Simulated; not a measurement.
# H$_{2}$: geometry relaxation

- system: H$_{2}$
- method: RKS PBE0-D4/def2-TZVP

Figures and captions count atoms from 1; the log counts them from 0 in places.

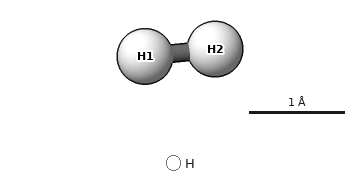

The input geometry (ball-and-stick view, seen at an oblique angle; atoms are numbered from 1 in the order of the input).

Input:
```yaml
crystal:
  periodic: [false, false, false]
  atoms:
    - {symbol: H, position_ang: [-0.279251, 0.204474, 2.943104]}
    - {symbol: H, position_ang: [-0.477035, 0.742528, 3.422987]}
basis:
  gaussian: {orbitals: def2-TZVP}
hamiltonian: {xc: pbe0, dispersion: d4}
relax: {f_tol: 0.005, max_steps: 200}
```

Hardware: 4 threads of Intel Xeon, 31 GiB of memory available, shared host.

Launch command:
```bash
dft run in.yaml --threads 4 --pin off --events-out ev --progress --plain --max-ram 9574MiB
```

Output:
```
Functional definition: PBE0
  name "PBE0"
  cite "Adamo & Barone, J. Chem. Phys. 110, 6158 (1999) doi:10.1063/1.478522"
  cite "Perdew, Burke & Ernzerhof, Phys. Rev. Lett. 77, 3865 (1996) doi:10.1103/PhysRevLett.77.3865"
  parent pbe
  parameter a = 0.25
  parameter kappa = 0.804
  parameter beta = 0.06672455060314922
  exchange = (1 - a)*pbe_x(kappa = kappa, mu = beta*pi^2/3) + a*exact_x
  correlation = pbe_c(beta = beta)
88 factors; their error is unknown
mean field evaluation 1: about -31.7047 eV, gradient 5.0e0 eV
mean field evaluation 2: about -31.7888 eV, gradient 7.3e-1 eV
mean field evaluation 4: about -31.7886 eV, gradient 6.0e-2 eV
mean field evaluation 8: about -31.7886 eV, gradient 1.7e-5 eV
mean field -31.78861256 eV, -1.1682099645 hartree, gradient 1.7e-5 eV, S^2 0.000000; 0 other end points of the search recorded, 0 dependent functions left out
the calculation of the forces begins
reference -31.78862843 eV, -1.1682105479 hartree; 1, 1 occupied and 11, 11 virtual orbitals, 88 factors
relax step   1: F+E_penalty+E_count = -31.79021961 eV  Δ(F+E_penalty+E_count) = +0.000e0 eV  max|allowed force component| = 3.842e-2 eV/Å  Δτ_max = 0.0000 Å  (15 SCF iters, accepted)
these checks for a lower state are left out or cut short: starts, cluster_reference, orbital_swaps, neighbouring_geometries, increment
88 factors; their error is unknown
mean field evaluation 16: about -31.7887 eV, gradient 6.3e-6 eV
mean field -31.78865273 eV, -1.1682114405 hartree, gradient 6.3e-6 eV, S^2 0.000000; 0 other end points of the search recorded, 0 dependent functions left out
the calculation of the forces begins
reference -31.78866859 eV, -1.1682120235 hartree; 1, 1 occupied and 11, 11 virtual orbitals, 88 factors
relax step   2: F+E_penalty+E_count = -31.79025928 eV  Δ(F+E_penalty+E_count) = -3.967e-5 eV  max|allowed force component| = 9.027e-4 eV/Å  Δτ_max = 0.0007 Å  (14 SCF iters, accepted)
88 factors; their error is unknown
mean field -31.78865273 eV, -1.1682114405 hartree, gradient 6.3e-6 eV, S^2 0.000000; 1 other end points of the search recorded, 0 dependent functions left out
the calculation of the forces begins
reference -31.78866859 eV, -1.1682120235 hartree; 1, 1 occupied and 11, 11 virtual orbitals, 88 factors
Total energy: -31.79027514 eV, -1.1682710631 hartree
Atom 0 at    -0.279443     0.204996     2.943569 Å, force    -0.000332     0.000903     0.000805 eV/Å
Atom 1 at    -0.476843     0.742006     3.422522 Å, force     0.000332    -0.000903    -0.000805 eV/Å
Dipole moment:     0.000000    -0.000000    -0.000000 e Å
```

Trajectory as extended XYZ (Å, eV, eV/Å), 2 frames, from step=1 to step=2:
```
2
Properties=species:S:1:pos:R:3:forces:R:3 step=1 energy=-31.79022
H    -0.2793    0.2045    2.9431   -0.0141   0.0384   0.0343
H    -0.4770    0.7425    3.4230    0.0141  -0.0384  -0.0343
2
Properties=species:S:1:pos:R:3:forces:R:3 step=2 energy=-31.79026
H    -0.2794    0.2050    2.9436   -0.0003   0.0009   0.0008
H    -0.4768    0.7420    3.4225    0.0003  -0.0009  -0.0008
```

Key numbers:

| quantity | value |
| --- | --- |
| outcome | converged |
| total energy | −31.7903 eV |
| mean-field energy | −31.7887 eV |
| dispersion energy | −0.0016 eV |
| SCF solution under orbital rotations | stable |
| largest force (length of the vector) at the end | 0.001 eV/Å |
| dipole moment | 0.00 D |
| peak memory | 0.57 GiB |
